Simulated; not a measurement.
# Optical response of a layer of GeSe

Wanted: the polarisability per area and the absorbance of a GeSe sheet.

Main program and level: unnamed code; DFT, PBE, plane-wave PAW, default files, scalar-relativistic, independent-particle optical response without local fields.

### Step 1. Set-up

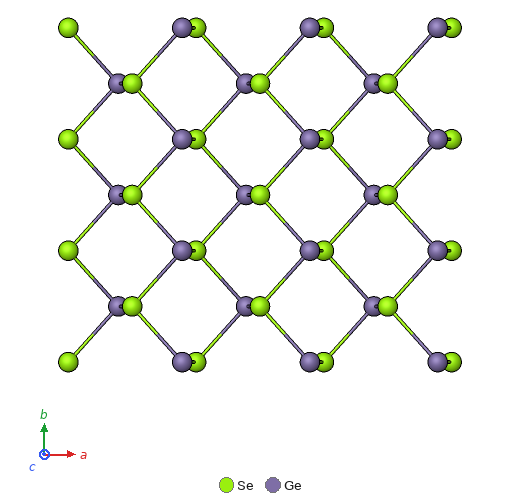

Start, viewed from above; selenium green, germanium purple. 3×3×1 cells are drawn. Some periodic images of atoms are drawn too.

The cell holds 4 atoms: 2 Se and 2 Ge. Cell: a = 4.380 Å, b = 3.820 Å, c = 29.368 Å, α = 90.0°, β = 90.0°, γ = 90.0°. It derives from GeSe. One layer cut from layered GeSe. Vacuum lies along c. The height across the vacuum is the one that the program set for its solve, not the one typed.

As a file:

```cif
data_structure
_symmetry_space_group_name_H-M 'P 1'
_symmetry_Int_Tables_number 1
_cell_length_a 4.3800
_cell_length_b 3.8200
_cell_length_c 29.3676
_cell_angle_alpha 90.000
_cell_angle_beta 90.000
_cell_angle_gamma 90.000
_cell_volume 491.37
loop_
_atom_site_label
_atom_site_type_symbol
_atom_site_fract_x
_atom_site_fract_y
_atom_site_fract_z
_atom_site_occupancy
Se1 Se 0.00000 0.00000 0.28233 1
Se2 Se 0.50000 0.50000 0.35728 1
Ge3 Ge 0.89100 0.00000 0.36720 1
Ge4 Ge 0.39100 0.50000 0.27241 1
```

### Step 2. Relaxation

Spectra hang on bond lengths, so the cell is first brought to its minimum.

This step: DFT, PBE, plane-wave PAW, default files, scalar-relativistic, relaxation.

The input, input.yaml:

```yaml
crystal:
  lattice:
    - [4.38, 0.0, 0.0]
    - [0.0, 3.82, 0.0]
    - [0.0, 0.0, 18.78382]
  atoms:
    - { symbol: Se, position: [0.0, 0.0, 0.44140808] }
    - { symbol: Se, position: [0.5, 0.5, 0.55859192] }
    - { symbol: Ge, position: [0.891, 0.0, 0.57410154] }
    - { symbol: Ge, position: [0.391, 0.5, 0.42589846] }
  periodic: [true, true, false]
kpoints:
  mp_grid: { grid: [6, 7, 1] }
scf:
  occupations: { method: fermi_dirac, width: 0.05 }
hamiltonian:
  xc: pbe
  pseudopotentials: { kind: paw }
output:
  forces: true
  stress: true
relax:
  f_tol: 0.02
  max_steps: 50
  cell: {}
```

Run with:

```
> dft run input.yaml --threads 4 --pin off --max-ram 8192MiB --backend cpu --events-out ev --progress --plain --runs-dir out
```

Numbers of over 12 decimals in the logs are rounded to 6 here.

Output:

```text
Warning: crystal.periodic: the lattice vector that does not repeat stood 0.000° off the slab's normal, 18.784 Å along it as the deck builds it. The run solves the slab on a vector along the normal, 29.368 Å long, with every atom where it was (on the deck's vector they left 16.00 Å outside them, and the widest stretch free of ions among them is 2.20 Å). A fractional position that the run reports is one of the run's ce [...]
crystal.periodic: the lattice vector that does not repeat stood 0.000° off the slab's normal, 18.784 Å along it as the deck builds it. The run solves the slab on a vector along the normal, 29.368 Å long, with every atom where it was (on the deck's vector they left 16.00 Å outside them, and the widest stretch free of ions among them is 2.20 Å). A fractional position that the run reports is one of the run's cell, which [...]
Engine: dft, aarch64-unknown-linux-gnu
Pseudopotentials: kind: paw
Pseudopotential: Se, paw, valence charge 16, recommended cutoff 420 eV (normal), Se.paw
Pseudopotential: Ge, paw, valence charge 14, recommended cutoff 420 eV (normal), Ge.paw
Functional definition: PBE
  parameter kappa = 0.804
  parameter beta = 0.066725
  exchange = pbe_x(kappa = kappa, mu = beta*pi^2/3)
  correlation = pbe_c(beta = beta)
Crystal: 4 atoms, lattice volume = 491.368 Å³
Basis set: ecut = 420 eV, 9685 PW (Γ), exchange–correlation on 60×54×400 points (8 copies of the dense FFT grid, shifted against one another)
Bands: 36, of which v1, the nominal top of the filled ones, is band 30 counted from 1 (29 counted from 0)
Symmetry: 4 space group operations
Space group: Pmn21 (ITA 31), of the structure as read, at distance tolerance 7.9e-5 Å
k-points: 16 of 42 (time reversal used)
Non-local potential: Se, projectors of the file, l = 0: 2, l = 1: 2, l = 2: 3, l = 3: 1
Non-local potential: Ge, projectors of the file, l = 0: 2, l = 1: 2, l = 2: 3, l = 3: 1
PAW form: soft (Blöchl's): semilocal exchange-correlation on the pseudo side does not see the compensation charge
PAW one-centre angular grid: Se, 590 points (default); XC on 64 Gauss nodes
PAW one-centre angular grid: Ge, 590 points (default); XC on 64 Gauss nodes
Initial density: superposition of atomic densities (neutral atoms: chi_scale 0, normalization atom), corrected by the library's trained network
Initial wavefunctions: pseudopotential atomic-orbital guess
Functional: x = pbe(κ = 0.804, μ = 0.219515), c = pbe(β = 0.066725)
SCF iter   1: F=—  HF=-19528.841563 eV  |F-HF|=—  |Δ(HF+E_count)|=         —  Δρ=9.23e-4  dr2=7.02e-3  ethr=1.77e-3  ⟨swp⟩=10.1  Hψ=2856  notcnv=0
preconditioner: auto → Resta (q_TF=auto, 1.922 Å⁻¹)  ε∞=1.7  [insulator: Δε(μ)=1.200 eV  Ē_g=8.963 eV  σ=0.050 eV  W_gap=1.00  n_scr=56 (ndim 8)  ℏωp=7.5 eV  f_vac=0.775  D(μ)=0.00/eV (n_scr^D=0)  ε∞_Penn≈1.7  vacuum switching on, ρ_ref=5.8e-3 e/Å³]
SCF iter   2: F=—  HF=-19528.837815 eV  |F-HF|=—  |Δ(HF+E_count)|=   3.75e-3  Δρ=4.11e-4  dr2=1.34e-3  ethr=1.17e-5  ⟨swp⟩=3.9  Hψ=1653  notcnv=0  defer=19
SCF iter   3: F=—  HF=-19528.838173 eV  |F-HF|=—  |Δ(HF+E_count)|=   3.57e-4  Δρ=1.66e-4  dr2=2.35e-4  ethr=2.23e-6  ⟨swp⟩=3.1  Hψ=995  notcnv=0  defer=19
SCF iter   4: F=—  HF=-19528.838182 eV  |F-HF|=—  |Δ(HF+E_count)|=   9.79e-6  Δρ=5.38e-5  dr2=2.82e-5  ethr=3.91e-7  ⟨swp⟩=2.5  Hψ=913  notcnv=0  defer=19
SCF iter   5: F=—  HF=-19528.838051 eV  |F-HF|=—  |Δ(HF+E_count)|=   1.31e-4  Δρ=2.26e-5  dr2=3.34e-6  ethr=4.69e-8  ⟨swp⟩=4.0  Hψ=1257  notcnv=0  defer=19
SCF iter   6: F=—  HF=-19528.838053 eV  |F-HF|=—  |Δ(HF+E_count)|=   1.46e-6  Δρ=6.87e-6  dr2=1.77e-7  ethr=5.57e-9  ⟨swp⟩=3.2  Hψ=916  notcnv=0  defer=19
SCF iter   7: F=-19528.838053 eV  HF=-19528.838053 eV  |F-HF|=2.95e-8  |Δ(HF+E_count)|=   6.57e-7  Δρ=1.42e-6  dr2=8.17e-9  ethr=1.67e-10  ⟨swp⟩=6.1  Hψ=2352  notcnv=0
SCF 1 converged in 7 iterations: F = -19528.838053 eV  dr2 = 8.17e-9
  greatest PAW one-centre occupation: 1.000 electrons in one spin orbital (limit 2), on the Se atom at site 1 (counted from 0), in its partial waves of l = 2
relax step   1: F+E_penalty+E_count = -19528.83805330 eV  Δ(F+E_penalty+E_count) = +0.000e0 eV  max|allowed force component| = 2.194e-1 eV/Å  Δτ_max = 0.0000 Å  P = +1.563 N/m  Ω = 491.368 Å³  fix = [c, alpha, beta]  reactions: c +0.000 N/m  (7 SCF iters, dr2 threshold 1.00e-7 eV, accepted)
Crystal: 4 atoms, lattice volume = 508.973 Å³
Basis set: ecut = 420 eV, 9981 PW (Γ), exchange–correlation on 60×54×400 points (8 copies of the dense FFT grid, shifted against one another)
Initial density: handed on by an earlier stage of this run
Initial wavefunctions: those handed on with the density
iter 1 solved again at ethr=3.64e-5 eV; its pass at ethr=3.10e-3 eV (dr2=2.18e-2 eV) is discarded
SCF iter   1: F=—  HF=-19528.912120 eV  |F-HF|=—  |Δ(HF+E_count)|=         —  Δρ=2.30e-3  dr2=2.18e-2  ethr=3.64e-5  ⟨swp⟩=2.1  Hψ=3271  notcnv=0
preconditioner: auto → Resta (q_TF=auto, 1.910 Å⁻¹)  ε∞=1.7  [insulator: Δε(μ)=1.485 eV  Ē_g=8.848 eV  σ=0.050 eV  W_gap=1.00  n_scr=60 (ndim 8)  ℏωp=7.4 eV  f_vac=0.778  D(μ)=0.00/eV (n_scr^D=0)  ε∞_Penn≈1.7  vacuum switching on, ρ_ref=5.7e-3 e/Å³]
SCF iter   2: F=—  HF=-19528.909468 eV  |F-HF|=—  |Δ(HF+E_count)|=   2.65e-3  Δρ=1.15e-3  dr2=4.13e-3  ethr=3.64e-5  ⟨swp⟩=2.1  Hψ=739  notcnv=0
SCF iter   3: F=—  HF=-19528.909573 eV  |F-HF|=—  |Δ(HF+E_count)|=   1.05e-4  Δρ=2.76e-4  dr2=7.92e-4  ethr=6.89e-6  ⟨swp⟩=3.1  Hψ=877  notcnv=0
SCF iter   4: F=—  HF=-19528.909438 eV  |F-HF|=—  |Δ(HF+E_count)|=   1.35e-4  Δρ=5.54e-5  dr2=1.07e-5  ethr=1.32e-6  ⟨swp⟩=2.8  Hψ=828  notcnv=0
SCF iter   5: F=—  HF=-19528.909325 eV  |F-HF|=—  |Δ(HF+E_count)|=   1.14e-4  Δρ=1.40e-5  dr2=5.88e-7  ethr=1.79e-8  ⟨swp⟩=3.1  Hψ=1087  notcnv=0
SCF iter   6: F=-19528.909325 eV  HF=-19528.909325 eV  |F-HF|=7.50e-8  |Δ(HF+E_count)|=   5.36e-7  Δρ=3.04e-6  dr2=4.47e-8  ethr=6.67e-10  ⟨swp⟩=6.0  Hψ=2418  notcnv=0
SCF 2 converged in 6 iterations: F = -19528.909325 eV  dr2 = 4.47e-8
relax step   2: F+E_penalty+E_count = -19528.90932531 eV  Δ(F+E_penalty+E_count) = -7.127e-2 eV  max|allowed force component| = 1.123e-1 eV/Å  Δτ_max = 0.0934 Å  P = +0.286 N/m  Ω = 508.973 Å³  energy of the carried Pulay correction = -3.926e-4 eV  fix = [c, alpha, beta]  reactions: c +0.000 N/m  (6 SCF iters, dr2 threshold 4.00e-7 eV, accepted)
Crystal: 4 atoms, lattice volume = 514.085 Å³
Basis set: ecut = 420 eV, 10037 PW (Γ), exchange–correlation on 60×54×400 points (8 copies of the dense FFT grid, shifted against one another)
iter 1 solved again at ethr=7.92e-5 eV; its pass at ethr=3.10e-3 eV (dr2=4.75e-2 eV) is discarded
SCF iter   1: F=—  HF=-19528.908519 eV  |F-HF|=—  |Δ(HF+E_count)|=         —  Δρ=3.46e-3  dr2=4.28e-2  ethr=7.92e-5  ⟨swp⟩=2.2  Hψ=3075  notcnv=0
preconditioner: auto → Resta (q_TF=auto, 1.907 Å⁻¹)  ε∞=1.7  [insulator: Δε(μ)=1.307 eV  Ē_g=8.769 eV  σ=0.050 eV  W_gap=1.00  n_scr=60 (ndim 8)  ℏωp=7.3 eV  f_vac=0.779  D(μ)=0.00/eV (n_scr^D=0)  ε∞_Penn≈1.7  vacuum switching on, ρ_ref=5.6e-3 e/Å³]
SCF iter   2: F=—  HF=-19528.905130 eV  |F-HF|=—  |Δ(HF+E_count)|=   3.39e-3  Δρ=1.79e-3  dr2=9.11e-3  ethr=7.13e-5  ⟨swp⟩=2.1  Hψ=794  notcnv=0
SCF iter   3: F=—  HF=-19528.906050 eV  |F-HF|=—  |Δ(HF+E_count)|=   9.20e-4  Δρ=4.19e-4  dr2=1.71e-3  ethr=1.52e-5  ⟨swp⟩=3.4  Hψ=1065  notcnv=0
SCF iter   4: F=—  HF=-19528.905731 eV  |F-HF|=—  |Δ(HF+E_count)|=   3.18e-4  Δρ=7.62e-5  dr2=1.96e-5  ethr=2.85e-6  ⟨swp⟩=3.2  Hψ=1153  notcnv=0
SCF iter   5: F=—  HF=-19528.905643 eV  |F-HF|=—  |Δ(HF+E_count)|=   8.90e-5  Δρ=2.40e-5  dr2=3.75e-6  ethr=3.26e-8  ⟨swp⟩=3.2  Hψ=1063  notcnv=0
SCF iter   6: F=-19528.905643 eV  HF=-19528.905643 eV  |F-HF|=2.01e-7  |Δ(HF+E_count)|=   8.15e-8  Δρ=6.89e-6  dr2=2.49e-7  ethr=6.67e-10  ⟨swp⟩=4.6  Hψ=2804  notcnv=0
SCF 3 converged in 6 iterations: F = -19528.905643 eV  dr2 = 2.49e-7
  greatest PAW one-centre occupation: 1.000 electrons in one spin orbital (limit 2), on the Se atom at site 0 (counted from 0), in its partial waves of l = 2
relax step   3: F+E_penalty+E_count = -19528.90564280 eV  Δ(F+E_penalty+E_count) = +3.683e-3 eV  max|allowed force component| = 1.540e-1 eV/Å  Δτ_max = 0.1572 Å  P = -0.380 N/m  Ω = 514.085 Å³  energy of the carried Pulay correction = -5.041e-4 eV  fix = [c, alpha, beta]  (6 SCF iters, dr2 threshold 4.00e-7 eV, rejected (line search))
[...]
relax step   4: F+E_penalty+E_count = -19528.92574000 eV  Δ(F+E_penalty+E_count) = -1.641e-2 eV  max|allowed force component| = 2.868e-2 eV/Å  Δτ_max = 0.0667 Å  P = -0.044 N/m  Ω = 510.034 Å³  energy of the carried Pulay correction = -4.158e-4 eV  fix = [c, alpha, beta]  reactions: c -0.000 N/m  (10 SCF iters, accepted)
[...]
relax step   5: F+E_penalty+E_count = -19528.93265750 eV  Δ(F+E_penalty+E_count) = -6.917e-3 eV  max|allowed force component| = 1.983e-2 eV/Å  Δτ_max = 0.0434 Å  P = +0.035 N/m  Ω = 502.602 Å³  energy of the carried Pulay correction = -2.521e-4 eV  fix = [c, alpha, beta]  reactions: c -0.000 N/m  (6 SCF iters, dr2 threshold 5.91e-8 eV, accepted)
[...]
relax step   6: F+E_penalty+E_count = -19528.93369499 eV  Δ(F+E_penalty+E_count) = -1.037e-3 eV  max|allowed force component| = 2.365e-2 eV/Å  Δτ_max = 0.0180 Å  P = -0.108 N/m  Ω = 500.634 Å³  energy of the carried Pulay correction = -2.084e-4 eV  fix = [c, alpha, beta]  reactions: c -0.000 N/m  (6 SCF iters, dr2 threshold 1.70e-8 eV, accepted)
[...]
relax step   7: F+E_penalty+E_count = -19528.93386610 eV  Δ(F+E_penalty+E_count) = -1.711e-4 eV  max|allowed force component| = 1.994e-2 eV/Å  Δτ_max = 0.0072 Å  P = +0.042 N/m  Ω = 498.738 Å³  energy of the carried Pulay correction = -1.661e-4 eV  fix = [c, alpha, beta]  reactions: c +0.000 N/m  (5 SCF iters, dr2 threshold 3.50e-8 eV, accepted)
[...]
relax step   8: F+E_penalty+E_count = -19528.93399804 eV  Δ(F+E_penalty+E_count) = -1.319e-4 eV  max|allowed force component| = 3.409e-4 eV/Å  Δτ_max = 0.0031 Å  P = +0.003 N/m  Ω = 499.209 Å³  energy of the carried Pulay correction = -1.766e-4 eV  fix = [c, alpha, beta]  reactions: c +0.000 N/m  (5 SCF iters, dr2 threshold 8.23e-9 eV, accepted)
Initial wavefunctions: pseudopotential atomic-orbital guess (no wavefunctions were taken with the density)
iter 1 solved again at ethr=2.21e-7 eV; its pass at ethr=3.10e-3 eV (dr2=1.33e-4 eV) is discarded
SCF iter   1: F=—  HF=-19528.908088 eV  |F-HF|=—  |Δ(HF+E_count)|=         —  Δρ=4.21e-4  dr2=2.37e-5  ethr=2.21e-7  ⟨swp⟩=5.5  Hψ=4642  notcnv=0
preconditioner: auto → Resta (q_TF=auto, 1.917 Å⁻¹)  ε∞=1.7  [insulator: Δε(μ)=1.361 eV  Ē_g=8.839 eV  σ=0.050 eV  W_gap=1.00  n_scr=60 (ndim 8)  ℏωp=7.4 eV  f_vac=0.777  D(μ)=0.00/eV (n_scr^D=0)  ε∞_Penn≈1.7  vacuum switching on, ρ_ref=5.7e-3 e/Å³]
SCF iter   2: F=—  HF=-19528.925393 eV  |F-HF|=—  |Δ(HF+E_count)|=   1.73e-2  Δρ=2.11e-4  dr2=5.60e-6  ethr=3.96e-8  ⟨swp⟩=3.1  Hψ=934  notcnv=0
SCF iter   3: F=—  HF=-19528.933275 eV  |F-HF|=—  |Δ(HF+E_count)|=   7.88e-3  Δρ=5.15e-5  dr2=1.05e-6  ethr=9.34e-9  ⟨swp⟩=3.8  Hψ=915  notcnv=0
SCF iter   4: F=—  HF=-19528.934124 eV  |F-HF|=—  |Δ(HF+E_count)|=   8.49e-4  Δρ=9.68e-6  dr2=1.07e-7  ethr=1.75e-9  ⟨swp⟩=3.8  Hψ=1045  notcnv=0
SCF iter   5: F=—  HF=-19528.934181 eV  |F-HF|=—  |Δ(HF+E_count)|=   5.68e-5  Δρ=2.25e-6  dr2=1.18e-8  ethr=1.78e-10  ⟨swp⟩=3.9  Hψ=1238  notcnv=0
SCF iter   6: F=—  HF=-19528.934188 eV  |F-HF|=—  |Δ(HF+E_count)|=   6.90e-6  Δρ=4.82e-7  dr2=1.14e-9  ethr=1.97e-11  ⟨swp⟩=3.6  Hψ=1175  notcnv=0
SCF iter   7: F=—  HF=-19528.934188 eV  |F-HF|=—  |Δ(HF+E_count)|=   3.45e-7  Δρ=8.63e-8  dr2=4.87e-11  ethr=1.90e-12  ⟨swp⟩=3.2  Hψ=974  notcnv=0
SCF iter   8: F=-19528.934188 eV  HF=-19528.934188 eV  |F-HF|=5.89e-10  |Δ(HF+E_count)|=   1.56e-8  Δρ=1.94e-8  dr2=2.47e-12  ethr=1.00e-12  ⟨swp⟩=8.5  Hψ=3031  notcnv=0
SCF 9 converged in 8 iterations: F = -19528.934188 eV  dr2 = 2.47e-12
relax step   9: F+E_penalty+E_count = -19528.93418791 eV  Δ(F+E_penalty+E_count) = -1.899e-4 eV  max|allowed force component| = 3.212e-4 eV/Å  Δτ_max = 0.0000 Å  P = +0.004 N/m  Ω = 499.209 Å³  fix = [c, alpha, beta]  reactions: c +0.000 N/m  stress off target by 8.78e-3 N/m on what of the cell is left free  SCF on the basis re-selected at this cell (its energy is not comparable with the rows above)  (8 SCF iters)
basis re-selected at this cell: Δ(F+E_penalty+E_count) = -1.899e-4 eV, ΔP = +0.001 N/m vs the last step (what re-selecting the basis moved, of the pressure what is left beyond the Pulay correction that the steps carried, after the strain that the cell walked since its last selection, with what the two solves' SCF thresholds leave and, on support functions, any second-order correction that the steps lacked; it is no m [...]
SCF converged after 8 iterations
Free energy (F): -19528.934188 eV
Harris-Foulkes:  -19528.934188 eV  (|F-HF|=5.89e-10)
Internal energy: -19528.934188 eV  (E = F + TS)
E sigma→0 (E₀):  -19528.934188 eV
Entropy (-TS):   -0.000000 eV (-0.000 meV/atom)
Fermi energy:    -4.040398 eV
--- Per-component energies (eV) ---
  E_band       = -1826.007715
  E_kinetic    = 453.652383
  E_local      = -120731.918545  (includes V_loc(G=0)·N_el)
  E_nonlocal   = -363.464986
  E_hartree    = 59653.698281
  E_xc         = -357.898573
  E_vxc        = -322.719278  (∫ρ·V_xc dr)
  E_paw        = -7851.977620  (= ΣΔE_a)
  E_vpaw       = -168.953208  (= ΣTr[D̂ρ^β])
  E_aug_tail   = -0.000612  (compensation charges beyond the density's cutoff)
  E_ewald      = 49668.975485
  E_smearing   = -0.000000  (= −TS)
  E_closure    = 0.000000  (closes the sum)
  Σ components = -19528.934188   (vs F -19528.934188, Δ=0.00e0)
--- Forces (eV/Å), atoms counted from 1 ---
  atom   1  Se     0.00017574    -0.00000000     0.00016350
  atom   2  Se     0.00017574    -0.00000000    -0.00016350
  atom   3  Ge    -0.00017571     0.00000000     0.00032119
  atom   4  Ge    -0.00017571     0.00000000    -0.00032119
  max |Σ_I F_I| component: 5.67e-8 eV/Å
--- 2D stress c σ (N/m, compression-positive) ---
        0.008784      -0.000000      -0.000000
       -0.000000      -0.000301       0.000000
       -0.000000       0.000000       0.000000
  P = ½ c Tr σ = 0.0042 N/m
--- Relaxed structure (8 steps of the walk, 7 accepted, 1 SCFs on fresh bases) ---
  F+E_penalty+E_count = -19528.93418791 eV   max|allowed force component| = 3.212e-4 eV/Å   (the final SCF, on the basis selected at the relaxed cell)
  cell:  # Å, volume = 499.2089 Å³
    - [4.277405, -9.804848084372381e-18, 0]
    - [-8.551260201438926e-18, 3.974046, 0]
    - [0, 0, 29.367640]
  atoms:
    - { symbol: Se, position: [-0.011273, 0, 0.275471] }
    - { symbol: Se, position: [0.488727, 0.500000, 0.364138] }
    - { symbol: Ge, position: [0.902273, 0, 0.361003] }
    - { symbol: Ge, position: [0.402273, 0.500000, 0.278607] }
```

Elapsed: 43 s, on 4 threads of Arm Neoverse V2, shared host; peak memory 0.84 GiB; 2.7 min of CPU time.

With the open boundary the program solves in a cell lengthened to 29.4 Å along the normal; volumes below are of that cell.

Step by step:

```
step  energy less that of the first step (eV)  largest force component (eV/Å)  volume (Å³)
   1                                   0.0000                          0.2194       491.37
   2                                  -0.0713                          0.1123       508.97
   3                                  -0.0676                          0.1540       514.09
   4                                  -0.0877                          0.0287       510.03
   5                                  -0.0946                          0.0198       502.60
   6                                  -0.0956                          0.0237       500.63
   7                                  -0.0958                          0.0199       498.74
   8                                  -0.0959                          0.0003       499.21
  9*                                  -0.0961                          0.0003       499.21
```

Relaxation steps marked * repeat the geometry before them on a plane-wave basis chosen anew for their cell, so energy and pressure can jump there. Relaxation step 3 was tried and not accepted.

The run keeps the 4 symmetry operations that it works with, so distortions that break them were not tested.

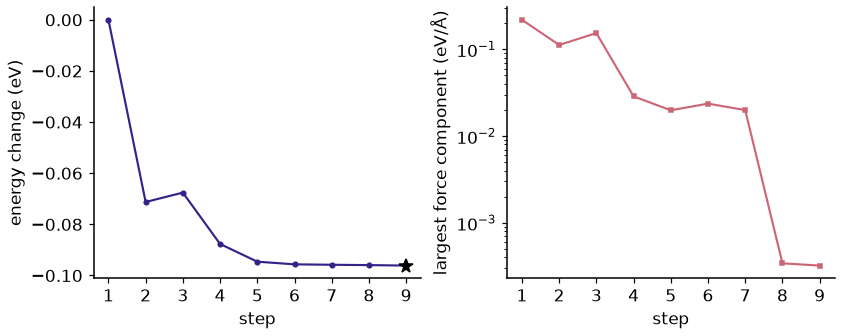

Energy and largest force along the relaxation. Stars mark steps on a basis chosen anew.

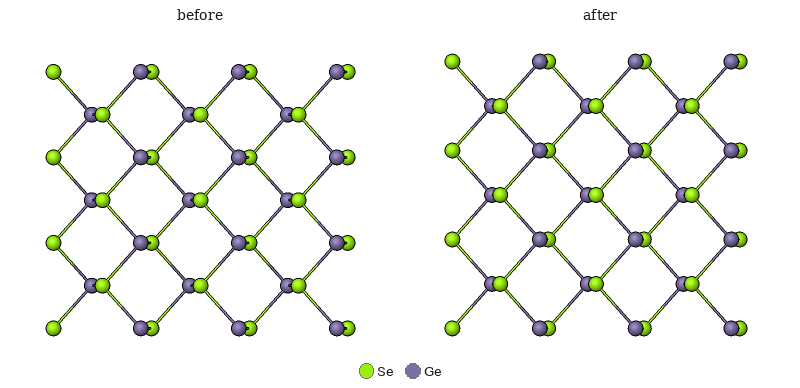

Before and after, at one scale.

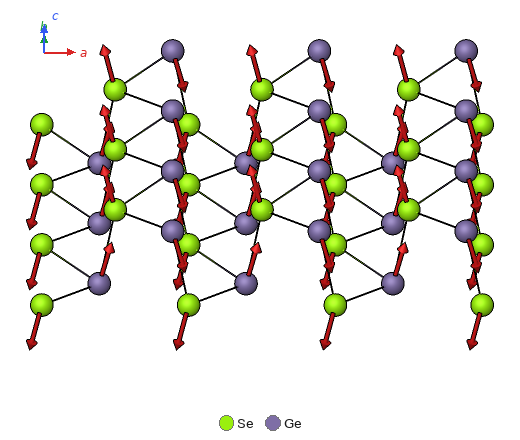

Displacements in the relaxation, exaggerated, measured against the changing cell; the longest in the cell stands for 0.21 Å. 3×3×1 cells are drawn. Some periodic images of atoms are drawn too.

```
cell as run  before  after  change
      a (Å)   4.380  4.277  -2.3 %
      b (Å)   3.820  3.974  +4.0 %
```

The atoms that moved most (Å, along periodic axes as changes of fractional coordinates times the final cell, across vacuum about the mean position):

```
atom      dx     dy      dz  length
 Se2  -0.048  0.000   0.201   0.207
 Se1  -0.048  0.000  -0.201   0.207
 Ge3   0.048  0.000  -0.182   0.188
 Ge4   0.048  0.000   0.182   0.188
```

The relaxed structure:

```xyz
4
Lattice="4.2774 0.0000 0.0000 0.0000 3.9740 0.0000 0.0000 0.0000 29.3676" Properties=species:S:1:pos:R:3
Se   -0.0482    0.0000    8.0899
Se    2.0905    1.9870   10.6939
Ge    3.8594    0.0000   10.6018
Ge    1.7207    1.9870    8.1820
```

The relaxation ends with a largest force component of 3.2e-4 eV/Å.

(Part 1 of 2 ends here.)

[Logs are printed without paths, hosts, clocks, repeated set-up lines and the standing remarks that a program may print on its own settings, such as how far it seeks lower states.]

[Hosts, paths, dates, database ids (printed as entryN), source tags and the programs' standing remarks are cut or masked in the printed files.]
